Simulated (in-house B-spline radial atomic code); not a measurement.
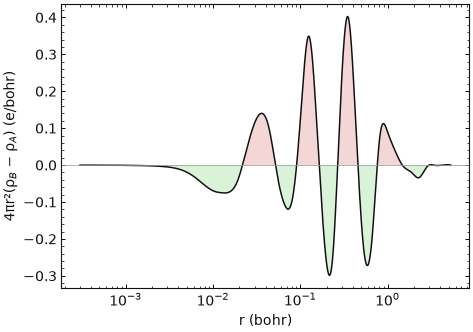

Ho³⁺ (Z = 67, 64 electrons) in [Xe] 4f10 (high spin) was computed by two methods: M06-2X; r2SCAN0. Both runs are non-relativistic, spin-polarised and spherical. Computed with an in-house B-spline radial code.

The plot shows the radial density of run B less that of run A; on the logarithmic r axis, areas aren't charges.

A is r2SCAN0 and B is M06-2X.

Where does the charge move between the methods?

Answer. B holds 0.10 electrons more than A where the difference is positive (most at r = 0.35 bohr) and as many fewer where it is negative (most at r = 0.22 bohr), out of 64 electrons.

Time and hardware: of two timed runs behind this, the shorter needed 1.1 s of wall time and the longer 1.2 s, on one thread (processor not recorded).
